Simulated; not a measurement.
# CaIn(100): what the surface adds to the bands

A slab of CaIn (space group Pm3̄m) with (100) faces that both end in In, which leaves the slab with another make-up than the crystal, 7 atomic planes thick (a = 3.843 Å in the plane). Dots are coloured by the share of each state in the outer layers of the two faces and the vacuum beyond; lines join the levels by number. Computed with LDA (a plane-wave cutoff of 420 eV and 10 × 10 × 1 k-points). Zero is the Fermi level.

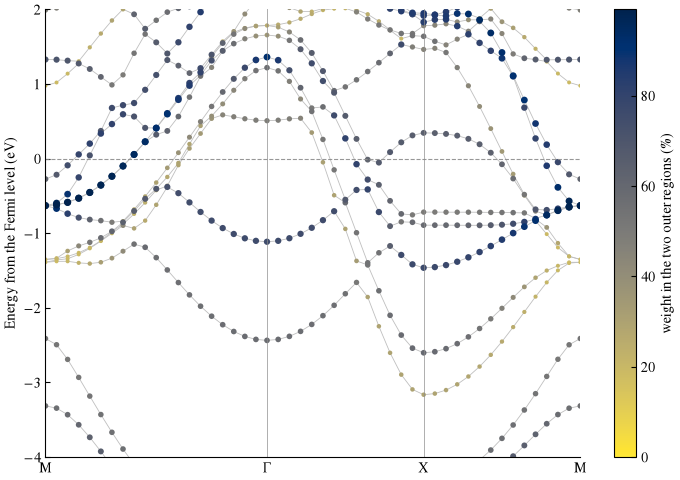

Some levels have almost nothing in the middle of the slab. At the labelled points these stand out:

| point | energy (eV) | weight in the two outer regions (%) | weight in the middle region (%) |
| --- | --- | --- | --- |
| M | −0.63 | 99 | 1 |
| Γ | 1.36 | 91 | 5 |

That is how surface states and resonances show up in a slab. With only 7 planes, though, a film level with a node in the middle can look much the same. For comparison, half of all levels shown have more than 57 % of their weight in the outer regions and more than 39 % in the middle one. In a film of 7 planes other surface states can reach the middle too and so miss this list.

Whether CaIn takes this crystal structure at room conditions isn't tested here. Spin–orbit coupling is left out; with In it would split and shift some states.

Cost of the run (SCF, states at listed k-points, fields at the nuclei and DOS, LDA, Ca3In4, 7 atoms, k-mesh 10×10×1, cutoff 420 eV): 17 s of wall time on 4 threads of Arm Neoverse V2, shared host.
